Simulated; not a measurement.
# The self-interstitial Y_i (4-fold void) in YF3 (Pnma) at charge +1

One charge state (+1) of a self-interstitial in YF3 (Pnma), run in a cell of 64 host atoms with 1 Y put in.

Program: an electronic-structure code. Level of theory: plane-wave PAW DFT, PBEsol; relaxation and single points of a defect supercell at fixed charge in a uniform background. Results are calculated unless marked as measured.

### Step 1. The starting structure

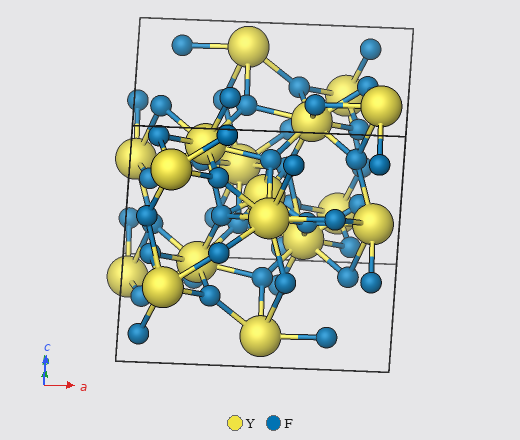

Start, viewed slightly off an axis; yttrium yellow, fluorine blue.

The cell holds 65 atoms: 17 Y and 48 F. Its edges and angles: a = 9.320 Å, b = 9.320 Å, c = 8.738 Å, α = 90.0°, β = 90.0°, γ = 85.6°. It derives from YF3 (space group Pnma). Nearest the centre at fractional (0.287, 0.217, 0.002): Y65 at 0.00 Å, F9 at 1.80 Å, F43 at 1.81 Å, F53 at 1.81 Å, F19 at 1.82 Å, F63 at 2.27 Å, Y7 at 2.59 Å, Y37 at 2.59 Å. The cell carries charge +1.

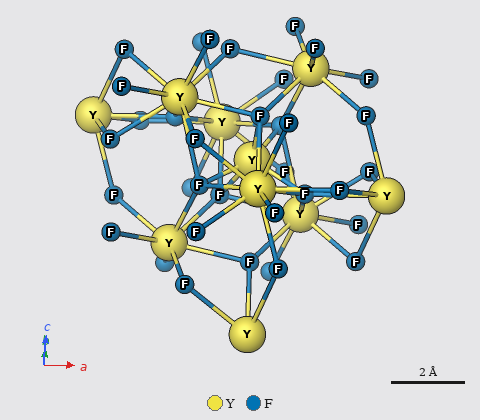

The atoms within 5 Å of the centre.

The host's dielectric constants go in as inputs: (2.82, 2.74, 2.68) for the electrons alone, (10.04, 9.91, 15.72) with the ions, from a response run on this crystal (DFPT, PBEsol) at that run's own cell.

The cell's shortest repeat is 8.7 Å.

The run is spin-polarised, with the moment locked to 2 μB.

### Step 2. Relaxing the atoms, PBEsol

Each atom starts 0.05 Å or so off its site in a random direction. Forces are taken at one point at (¼, ¼, ¼). The cell holds 1 electron fewer than the neutral one, with a uniform background that keeps it neutral on the whole. The moment is locked at 2 μB to get this spin state; other moments, where tried, are runs of their own.

qp1_M2.relax/input.yaml

```yaml
crystal:
  lattice:
    - [6.33103595, 6.83936158, 0.0]
    - [-6.33103595, 6.83936158, 0.0]
    - [0.0, 0.0, 8.73806167]
  atoms:
    - { symbol: "Y", position: [0.19045052, 0.55954948, 0.46932742] }
    - { symbol: "Y", position: [0.69045052, 0.05954948, 0.46932742] }
    - { symbol: "Y", position: [0.05954948, 0.19045052, 0.21932742] }
    - { symbol: "Y", position: [0.55954948, 0.69045052, 0.21932742] }
    - { symbol: "Y", position: [0.44045052, 0.30954948, 0.28067258] }
    - { symbol: "Y", position: [0.94045052, 0.80954948, 0.28067258] }
    - { symbol: "Y", position: [0.30954948, 0.94045052, 0.03067258] }
    - { symbol: "Y", position: [0.80954948, 0.44045052, 0.03067258] }
    - { symbol: F, position: [0.30095837, 0.13589913, 0.1890046] }
    - { symbol: F, position: [0.80095837, 0.63589913, 0.1890046] }
    - { symbol: F, position: [0.44904163, 0.11410087, 0.4390046] }
    - { symbol: F, position: [0.94904163, 0.61410087, 0.4390046] }
    - { symbol: F, position: [0.36410087, 0.69904163, 0.0609954] }
    - { symbol: F, position: [0.86410087, 0.19904163, 0.0609954] }
    - { symbol: F, position: [0.38589913, 0.55095837, 0.3109954] }
    - { symbol: F, position: [0.88589913, 0.05095837, 0.3109954] }
    - { symbol: F, position: [0.38655222, 0.86344778, 0.29472565] }
    - { symbol: F, position: [0.88655222, 0.36344778, 0.29472565] }
    - { symbol: F, position: [0.36344778, 0.38655222, 0.04472565] }
    - { symbol: F, position: [0.86344778, 0.88655222, 0.04472565] }
    - { symbol: F, position: [0.13655222, 0.11344778, 0.45527435] }
    - { symbol: F, position: [0.63655222, 0.61344778, 0.45527435] }
    - { symbol: F, position: [0.11344778, 0.63655222, 0.20527435] }
    - { symbol: F, position: [0.61344778, 0.13655222, 0.20527435] }
    - { symbol: F, position: [0.11410087, 0.94904163, 0.1890046] }
    - { symbol: F, position: [0.61410087, 0.44904163, 0.1890046] }
    - { symbol: F, position: [0.13589913, 0.80095837, 0.4390046] }
    - { symbol: F, position: [0.63589913, 0.30095837, 0.4390046] }
    - { symbol: F, position: [0.05095837, 0.38589913, 0.0609954] }
    - { symbol: F, position: [0.55095837, 0.88589913, 0.0609954] }
    - { symbol: F, position: [0.19904163, 0.36410087, 0.3109954] }
    - { symbol: F, position: [0.69904163, 0.86410087, 0.3109954] }
    - { symbol: "Y", position: [0.19045052, 0.55954948, 0.96932742] }
    - { symbol: "Y", position: [0.69045052, 0.05954948, 0.96932742] }
    - { symbol: "Y", position: [0.05954948, 0.19045052, 0.71932742] }
    - { symbol: "Y", position: [0.55954948, 0.69045052, 0.71932742] }
    - { symbol: "Y", position: [0.44045052, 0.30954948, 0.78067258] }
    - { symbol: "Y", position: [0.94045052, 0.80954948, 0.78067258] }
    - { symbol: "Y", position: [0.30954948, 0.94045052, 0.53067258] }
    - { symbol: "Y", position: [0.80954948, 0.44045052, 0.53067258] }
    - { symbol: F, position: [0.30095837, 0.13589913, 0.6890046] }
    - { symbol: F, position: [0.80095837, 0.63589913, 0.6890046] }
    - { symbol: F, position: [0.44904163, 0.11410087, 0.9390046] }
    - { symbol: F, position: [0.94904163, 0.61410087, 0.9390046] }
    - { symbol: F, position: [0.36410087, 0.69904163, 0.5609954] }
    - { symbol: F, position: [0.86410087, 0.19904163, 0.5609954] }
    - { symbol: F, position: [0.38589913, 0.55095837, 0.8109954] }
    - { symbol: F, position: [0.88589913, 0.05095837, 0.8109954] }
    - { symbol: F, position: [0.38655222, 0.86344778, 0.79472565] }
    - { symbol: F, position: [0.88655222, 0.36344778, 0.79472565] }
    - { symbol: F, position: [0.36344778, 0.38655222, 0.54472565] }
    - { symbol: F, position: [0.86344778, 0.88655222, 0.54472565] }
    - { symbol: F, position: [0.13655222, 0.11344778, 0.95527435] }
    - { symbol: F, position: [0.63655222, 0.61344778, 0.95527435] }
    - { symbol: F, position: [0.11344778, 0.63655222, 0.70527435] }
    - { symbol: F, position: [0.61344778, 0.13655222, 0.70527435] }
    - { symbol: F, position: [0.11410087, 0.94904163, 0.6890046] }
    - { symbol: F, position: [0.61410087, 0.44904163, 0.6890046] }
    - { symbol: F, position: [0.13589913, 0.80095837, 0.9390046] }
    - { symbol: F, position: [0.63589913, 0.30095837, 0.9390046] }
    - { symbol: F, position: [0.05095837, 0.38589913, 0.5609954] }
    - { symbol: F, position: [0.55095837, 0.88589913, 0.5609954] }
    - { symbol: F, position: [0.19904163, 0.36410087, 0.8109954] }
    - { symbol: F, position: [0.69904163, 0.86410087, 0.8109954] }
    - { symbol: "Y", position: [0.287349, 0.217469, 0.00173] }
  host:
    repeats: [1, 1, 2]
    atoms:
      - { symbol: "Y", position: [0.19045052, 0.55954948, 0.93865484] }
      - { symbol: "Y", position: [0.69045052, 0.05954948, 0.93865484] }
      # ... 30 more atoms of the perfect host
total_charge: 1
basis:
  ecutwfc: 420
  xc_grid: 2
hamiltonian:
  xc: pbesol
kpoints:
  mp_grid: { grid: [1, 1, 1], shift: [0.25, 0.25, 0.25] }
magnetization:
  spin_polarized: true
  initial_magnetization: 2
  spin_locking: { lock_magnetization: hard }
scf:
  occupations: { method: fixed }
  max_iter: 60
output:
  forces: true
  charged_corrections:
    epsilon: [2.82, 2.74, 2.68]
    static_epsilon: [10.04, 9.91, 15.72]
    defect_position: [0.287349, 0.217469, 0.00173]
relax:
  f_tol: 0.02
  max_steps: 80
  random_displacement: { amplitude: 0.05, seed: 8766 }
checkpoint:
  write: "../qp1_M2.relax.run"
  compress: false
  write_wavefunctions: true
  write_every: 100000
```

The run is started by

```
$ dft run input.yaml --threads 4 --pin off --max-ram 7536MiB --backend cpu --events-out ev --progress --plain --runs-dir out
```

Numbers of over 12 decimals in the logs are rounded to 6 here.

Log:

```text
[... repeated set-up lines and file paths are left out, and long positions are rounded to six places ...]
Engine: dft, aarch64-unknown-linux-gnu
Pseudopotentials: kind: paw
Pseudopotential: Y, paw, valence charge 11, recommended cutoff 420 eV (normal), Y.paw
Pseudopotential: F, paw, valence charge 7, recommended cutoff 420 eV (normal), F.paw
Functional definition: PBEsol
  exchange = pbesol_x
  correlation = pbesol_c
Crystal: 65 atoms, lattice volume = 756.720 Å³
Basis set: ecut = 420 eV, 14795 PW (Γ), exchange–correlation on 128×128×120 points (8 copies of the dense FFT grid, shifted against one another)
Bands: 327, of which v1, the nominal top of the filled ones, is band 261 counted from 1 (260 counted from 0)
Symmetry: 1 space group operations
k-points: 1
Non-local potential: Y, projectors of the file, l = 0: 3, l = 1: 2, l = 2: 2, l = 3: 1
Non-local potential: F, projectors of the file, l = 0: 2, l = 1: 2, l = 2: 1
PAW form: soft (Blöchl's): semilocal exchange-correlation on the pseudo side does not see the compensation charge
PAW frozen core: Y, regenerated for the run's functional, and the local potential with it (the file was generated under x = pbe(κ = 0.804, μ = 0.219515), c = pbe(β = 0.066725))
PAW frozen core: F, regenerated for the run's functional, and the local potential with it (the file was generated under x = pbe(κ = 0.804, μ = 0.219515), c = pbe(β = 0.066725))
PAW one-centre angular grid: Y, 590 points (default); XC on 64 Gauss nodes
PAW one-centre angular grid: F, 110 points (default); XC on 64 Gauss nodes
Initial density: superposition of atomic densities (chi_scale 0.1, normalization cell, long waves kept (reshape's long-wave potential 0.60 eV rms))
Starting moments: Σ|m| = 2 μB on 65 of 65 sites
Initial wavefunctions: pseudopotential atomic-orbital guess
Functional: x = pbesol(κ = 0.804, μ = 0.123457), c = pbesol(β = 0.046)
SCF iter   1: F=—  HF=-103104.988688 eV  |F-HF|=—  |Δ(HF+E_count)|=         —  Δρ=6.94e-2 (↑6.33e-2 ↓6.94e-2)  dr2=2.11e2  dr2_m=9.21e-1  M=2.000 μB ∫|m|=2.117 μB  β_m=0.30  ethr=3.10e-3  ⟨swp⟩=5.0  Hψ=1996  notcnv=0  defer=126
preconditioner: auto → Resta (q_TF=auto, 2.565 Å⁻¹)  ε∞=4.5  [insulator: Δε(μ)=0.033 eV  Ē_g=15.826 eV  n_scr=218 (ndim 8)  ℏωp=29.6 eV  f_vac=0.000  ε∞_Penn≈4.5]
spin=Collinear: Resta preconditioning applied to the charge; magnetization (m = ρ↑ − ρ↓) channel mixes plain (no charge-response kernel on spin).
SCF iter   2: F=—  HF=-103074.313593 eV  |F-HF|=—  |Δ(HF+E_count)|=    3.07e1  Δρ=2.61e-2 (↑2.61e-2 ↓2.38e-2)  dr2=2.86e1  dr2_m=4.39e-1  M=2.000 μB ∫|m|=2.174 μB  β_m=0.36  ethr=3.10e-3  ⟨swp⟩=3.0  Hψ=1242  notcnv=0  defer=126
SCF iter   3: F=—  HF=-103068.097722 eV  |F-HF|=—  |Δ(HF+E_count)|=    6.22e0  Δρ=1.37e-2 (↑1.37e-2 ↓1.23e-2)  dr2=9.02e0  dr2_m=1.12e-1  M=2.000 μB ∫|m|=2.105 μB  β_m=0.51  ethr=3.10e-3  ⟨swp⟩=3.0  Hψ=994  notcnv=0  defer=127
SCF iter   4: F=—  HF=-103065.525087 eV  |F-HF|=—  |Δ(HF+E_count)|=    2.57e0  Δρ=4.98e-3 (↑4.98e-3 ↓4.43e-3)  dr2=9.25e-1  dr2_m=1.09e-2  M=2.000 μB ∫|m|=2.054 μB  β_m=0.55  ethr=1.73e-3  ⟨swp⟩=3.0  Hψ=1244  notcnv=0  defer=124
SCF iter   5: F=—  HF=-103065.397346 eV  |F-HF|=—  |Δ(HF+E_count)|=   1.28e-1  Δρ=2.59e-3 (↑2.59e-3 ↓2.32e-3)  dr2=1.56e-1  dr2_m=4.32e-3  M=2.000 μB ∫|m|=2.041 μB  β_m=0.77  ethr=1.77e-4  ⟨swp⟩=3.0  Hψ=1222  notcnv=0  defer=128
SCF iter   6: F=—  HF=-103065.424948 eV  |F-HF|=—  |Δ(HF+E_count)|=   2.76e-2  Δρ=5.97e-4 (↑5.97e-4 ↓5.56e-4)  dr2=8.67e-3  dr2_m=1.53e-4  M=2.000 μB ∫|m|=2.041 μB  β_m=0.85  ethr=3.00e-5  ⟨swp⟩=3.5  Hψ=1033  notcnv=0  defer=128
SCF iter   7: F=—  HF=-103065.430884 eV  |F-HF|=—  |Δ(HF+E_count)|=   5.94e-3  Δρ=4.49e-4 (↑4.45e-4 ↓4.49e-4)  dr2=3.59e-3  dr2_m=5.18e-6  M=2.000 μB ∫|m|=2.041 μB  β_m=0.76  ethr=1.66e-6  ⟨swp⟩=2.0  Hψ=1160  notcnv=0  defer=128
SCF iter   8: F=—  HF=-103065.430885 eV  |F-HF|=—  |Δ(HF+E_count)|=   9.21e-7  Δρ=9.27e-5 (↑9.27e-5 ↓8.42e-5)  dr2=1.75e-4  dr2_m=4.43e-6  M=2.000 μB ∫|m|=2.040 μB  β_m=0.87  ethr=6.88e-7  ⟨swp⟩=2.0  Hψ=1026  notcnv=0  defer=128
SCF iter   9: F=—  HF=-103065.431032 eV  |F-HF|=—  |Δ(HF+E_count)|=   1.47e-4  Δρ=4.02e-5 (↑4.02e-5 ↓3.33e-5)  dr2=3.12e-5  dr2_m=6.57e-7  M=2.000 μB ∫|m|=2.040 μB  β_m=0.81  ethr=3.36e-8  ⟨swp⟩=2.0  Hψ=1049  notcnv=0  defer=128
SCF iter  10: F=-103065.431040 eV  HF=-103065.431039 eV  |F-HF|=7.58e-7  |Δ(HF+E_count)|=   6.92e-6  Δρ=1.37e-5 (↑1.33e-5 ↓1.37e-5)  dr2=4.15e-6  dr2_m=2.56e-8  M=2.000 μB ∫|m|=2.040 μB  ethr=1.92e-9  ⟨swp⟩=4.0  Hψ=1676  notcnv=0
SCF 1 converged in 10 iterations: F = -103065.431040 eV  dr2 = 4.15e-6
  greatest PAW one-centre occupation: 0.994 electrons in one spin orbital (limit 2), on the Y atom at site 64 (counted from 0), in its partial waves of l = 0
relax step   1: F+E_penalty+E_count = -103065.43104002 eV  Δ(F+E_penalty+E_count) = +0.000e0 eV  max|allowed force component| = 1.095e1 eV/Å  Δτ_max = 0.0000 Å  (10 SCF iters, dr2 threshold 1.00e-5 eV, accepted)
[... the SCF cycles and remarks between the steps are left out from here to the last step ...]
relax step   2: F+E_penalty+E_count = -103072.64197320 eV  Δ(F+E_penalty+E_count) = -7.211e0 eV  max|allowed force component| = 4.670e0 eV/Å  Δτ_max = 0.1904 Å  (7 SCF iters, dr2 threshold 1.00e-4 eV, accepted)
relax step   3: F+E_penalty+E_count = -103074.71059728 eV  Δ(F+E_penalty+E_count) = -2.069e0 eV  max|allowed force component| = 1.617e0 eV/Å  Δτ_max = 0.1997 Å  (7 SCF iters, dr2 threshold 1.00e-4 eV, accepted)
relax step   4: F+E_penalty+E_count = -103075.32091975 eV  Δ(F+E_penalty+E_count) = -6.103e-1 eV  max|allowed force component| = 2.767e-1 eV/Å  Δτ_max = 0.2000 Å  (6 SCF iters, dr2 threshold 1.00e-4 eV, accepted)
relax step   5: F+E_penalty+E_count = -103075.35030225 eV  Δ(F+E_penalty+E_count) = -2.938e-2 eV  max|allowed force component| = 4.353e-1 eV/Å  Δτ_max = 0.2000 Å  (7 SCF iters, dr2 threshold 4.78e-6 eV, accepted)
relax step   6: F+E_penalty+E_count = -103075.40018007 eV  Δ(F+E_penalty+E_count) = -4.988e-2 eV  max|allowed force component| = 1.577e-1 eV/Å  Δτ_max = 0.0767 Å  (6 SCF iters, dr2 threshold 1.18e-5 eV, accepted)
relax step   7: F+E_penalty+E_count = -103075.42362711 eV  Δ(F+E_penalty+E_count) = -2.345e-2 eV  max|allowed force component| = 9.431e-2 eV/Å  Δτ_max = 0.0598 Å  (6 SCF iters, dr2 threshold 3.26e-6 eV, accepted)
relax step   8: F+E_penalty+E_count = -103075.41232798 eV  Δ(F+E_penalty+E_count) = +1.130e-2 eV  max|allowed force component| = 1.845e-1 eV/Å  Δτ_max = 0.0786 Å  (7 SCF iters, dr2 threshold 1.17e-6 eV, rejected (line search))
relax step   9: F+E_penalty+E_count = -103075.42995220 eV  Δ(F+E_penalty+E_count) = -6.325e-3 eV  max|allowed force component| = 3.226e-2 eV/Å  Δτ_max = 0.0337 Å  (8 SCF iters, accepted)
relax step  10: F+E_penalty+E_count = -103075.43085212 eV  Δ(F+E_penalty+E_count) = -8.999e-4 eV  max|allowed force component| = 2.119e-2 eV/Å  Δτ_max = 0.0225 Å  (7 SCF iters, accepted)
SCF iter   1: F=—  HF=-103075.429821 eV  |F-HF|=—  |Δ(HF+E_count)|=         —  Δρ=2.15e-4 (↑2.15e-4 ↓1.79e-4)  dr2=7.22e-4  dr2_m=2.37e-5  M=2.000 μB ∫|m|=2.037 μB  β_m=0.30  ethr=2.44e-6  ⟨swp⟩=4.0  Hψ=1178  notcnv=0  defer=128
SCF iter   2: F=—  HF=-103075.429739 eV  |F-HF|=—  |Δ(HF+E_count)|=   8.24e-5  Δρ=1.42e-4 (↑1.42e-4 ↓1.22e-4)  dr2=3.03e-4  dr2_m=9.42e-6  M=2.000 μB ∫|m|=2.037 μB  β_m=0.57  ethr=1.38e-7  ⟨swp⟩=1.5  Hψ=701  notcnv=0  defer=122
SCF iter   3: F=—  HF=-103075.429676 eV  |F-HF|=—  |Δ(HF+E_count)|=   6.27e-5  Δρ=2.30e-5 (↑2.30e-5 ↓2.23e-5)  dr2=8.46e-6  dr2_m=3.16e-7  M=2.000 μB ∫|m|=2.037 μB  β_m=0.64  ethr=5.80e-8  ⟨swp⟩=2.0  Hψ=909  notcnv=0  defer=121
SCF iter   4: F=—  HF=-103075.431043 eV  |F-HF|=—  |Δ(HF+E_count)|=   1.37e-3  Δρ=1.00e-5 (↑1.00e-5 ↓8.89e-6)  dr2=1.63e-6  dr2_m=3.35e-8  M=2.000 μB ∫|m|=2.037 μB  β_m=0.66  ethr=1.62e-9  ⟨swp⟩=2.5  Hψ=1007  notcnv=0  defer=121
iter 5 did not close the SCF: its close was put off for a magnetic moment that had not settled (scf_convergence_deferred on its scf_iter line)
SCF iter   5: F=-103075.431043 eV  HF=-103075.431043 eV  |F-HF|=9.63e-9  |Δ(HF+E_count)|=   1.77e-8  Δρ=1.96e-6 (↑1.96e-6 ↓1.91e-6)  dr2=9.77e-8  dr2_m=1.10e-9  M=2.000 μB ∫|m|=2.037 μB  β_m=0.81  ethr=1.92e-11  ⟨swp⟩=2.5  Hψ=2182  notcnv=0
SCF iter   6: F=-103075.431043 eV  HF=-103075.431043 eV  |F-HF|=1.99e-9  |Δ(HF+E_count)|=   2.74e-8  Δρ=7.87e-7 (↑7.66e-7 ↓7.87e-7)  dr2=1.16e-8  dr2_m=1.16e-10  M=2.000 μB ∫|m|=2.037 μB  ethr=1.87e-11  ⟨swp⟩=2.0  Hψ=1494  notcnv=0
SCF 11 converged in 6 iterations: F = -103075.431043 eV  dr2 = 1.16e-8
relax step  11: F+E_penalty+E_count = -103075.43104254 eV  Δ(F+E_penalty+E_count) = -1.904e-4 eV  max|allowed force component| = 8.143e-3 eV/Å  Δτ_max = 0.0071 Å  (6 SCF iters, accepted)
NSCF: frozen V_eff on 1 k-points
the band table was solved once a step of the walk had ended and its energy, with any forces and stress, was formed, with the checks that follow a solve (2734 applications of the Hamiltonian). They found nothing against the state; [...]
SCF converged after 6 iterations
Stability checked in part: among states of this total moment the steps that led to this state did not find it unstable. No probe was made; neither looks for a lower state of another moment (fixed_total_moment; see scf.lower_state_search)
Magnetization: 2.0000 μB (262.0000 up, 260.0000 down)
Absolute magnetization: 2.0424 μB (∫|ρ↑−ρ↓|, with the PAW one-centre terms)
Spin contamination: 0.0026 ħ² per cell (⟨S²⟩ above its minimum at these occupations)
Per-site moments (μB) at R_I (Å): [(0.000324824, 0.925271), (0.000292907, 0.920887), (0.054564, 0.902822), [... 62 left out ...]
Free energy (F): -103075.431043 eV
Harris-Foulkes:  -103075.431043 eV  (|F-HF|=1.99e-9)
Internal energy: -103075.431043 eV  (E = F + TS)
E sigma→0 (E₀):  -103075.431043 eV
Fermi energy:    12.426141 (↑ 12.426141, ↓ 6.098869) eV
--- Per-component energies (eV) ---
  E_band       = -2406.539692
  E_kinetic    = 15131.684591
  E_local      = -32628.153371  (includes V_loc(G=0)·N_el)
  E_nonlocal   = 4410.345587
  E_hartree    = 11527.302983
  E_xc         = -6727.062359
  E_vxc        = -8282.450956  (∫ρ·V_xc dr)
  E_paw        = -56448.605166  (= ΣΔE_a)
  E_vpaw       = -4092.667890  (= ΣTr[D̂ρ^β])
  E_aug_tail   = 0.098195  (compensation charges beyond the density's cutoff)
  E_ewald      = -38345.607886
  E_core_change = 4.566384  (= ΣΔE_core)
  E_smearing   = -0.000000  (= −TS)
  E_closure    = 0.000000  (closes the sum)
  E_deformation_potential = 17.644342  (in the stress; not in F)
  Σ components = -103075.431043   (vs F -103075.431043, Δ=0.00e0)
--- Forces (eV/Å), atoms counted from 1 ---
  atom   1  Y      0.00123917     0.00091700    -0.00175723
  atom   2  Y      0.00031902    -0.00177673     0.00034306
  [... 4 atoms left out ...]
  atom   7  Y      0.00523694    -0.00419141     0.00487897
  [... 1 atom left out ...]
  atom   9  F      0.00046924     0.00580210     0.00179191
  [... 9 atoms left out ...]
  atom  19  F     -0.00009417    -0.00433462     0.00359344
  [... 9 atoms left out ...]
  atom  29  F     -0.00006847     0.00087722    -0.00006220
  [... 7 atoms left out ...]
  atom  37  Y      0.00480240     0.00152851    -0.00369856
  [... 3 atoms left out ...]
  atom  41  F      0.00061018    -0.00487202     0.00056308
  [... 1 atom left out ...]
  atom  43  F     -0.00031401     0.00417140     0.00057161
  [... 9 atoms left out ...]
  atom  53  F     -0.00005007     0.00312048    -0.00084247
  [... 9 atoms left out ...]
  atom  63  F      0.00071353     0.00814231     0.00533500
  [... 1 atom left out ...]
  atom  65  Y      0.00292691    -0.00563104    -0.00375355
  max |Σ_I F_I| component: 4.46e-5 eV/Å
--- Charged-cell corrections in eV (Makov–Payne, q = +1.000 e, ε = [10.040, 9.910, 15.720]) ---
  F (periodic)     = -103075.431043  (uncorrected; the corrections below are reported, never added to it)
  E_corr1          = +0.187644  (monopole, q²α_M/2ε̄L, of the cell on which ε is isotropic)
  F Makov-Payne    = -103075.243398  (F + E_corr1; no measured alignment; for a localised charge, not one spread in a band: unchecked)
  no potential alignment in this run, which stands beside a crystal: run the host's input off dft write-host-input, and read the two finished runs by dft place-levels (neither reads a slab, a wire or a sheet, whose cell leaves a vacuum)
--- Band table (eV) ---
  k-point 0 ↑: bands = ["-32.4809", "-32.4426", "-32.3927", "-32.3692", [... 319 left out ...] "16.1750", "16.2288", "16.2695", "16.2954"]
  k-point 0 ↓: bands = ["-32.4417", "-32.4158", "-32.3891", "-32.3669", [... 319 left out ...] "16.2305", "16.2731", "16.2986", "16.3130"]
--- Relaxed structure (11 steps of the walk, 10 accepted, 0 SCFs on fresh bases) ---
  F+E_penalty+E_count = -103075.43104254 eV   max|allowed force component| = 8.143e-3 eV/Å
  atoms:
    - { symbol: Y, position: [0.188566, 0.565009, 0.464554] }
    - { symbol: Y, position: [0.689925, 0.048945, 0.465567] }
    [... 4 atoms left out ...]
    - { symbol: Y, position: [0.305212, 0.926306, 0.048207] }
    [... 1 atom left out ...]
    - { symbol: F, position: [0.322262, 0.130984, 0.201711] }
    [... 9 atoms left out ...]
    - { symbol: F, position: [0.369806, 0.417163, 0.083665] }
    [... 9 atoms left out ...]
    - { symbol: F, position: [0.055840, 0.380709, 0.065440] }
    [... 7 atoms left out ...]
    - { symbol: Y, position: [0.477611, 0.298251, 0.731763] }
    [... 3 atoms left out ...]
    - { symbol: F, position: [0.292863, 0.143819, 0.711815] }
    [... 1 atom left out ...]
    - { symbol: F, position: [0.465439, 0.113236, 0.934836] }
    [... 9 atoms left out ...]
    - { symbol: F, position: [0.110231, 0.081006, 0.928019] }
    [... 9 atoms left out ...]
    - { symbol: F, position: [0.151997, 0.374098, 0.793643] }
    [... 1 atom left out ...]
    - { symbol: Y, position: [0.259454, 0.243005, -0.020053] }
```

Wall time 8 min (4 threads of Arm Neoverse N1, shared host); peak memory 2.8 GiB.

(Continued in part 2 of 3.)

[Logs are printed without paths, hosts, clocks, repeated set-up lines and the standing remarks that a program may print on its own settings, such as how far it seeks lower states.]

[Hosts, paths, dates, database ids (printed as entryN), source tags and the programs' standing remarks are cut or masked in the printed files.]

[A defect's name tells the site on which it was built; relaxed atoms can leave that site.]

[For some hosts the program warned that the k-mesh of the response run may be too coarse for force constants and the static dielectric constant; such warnings are not shown here.]
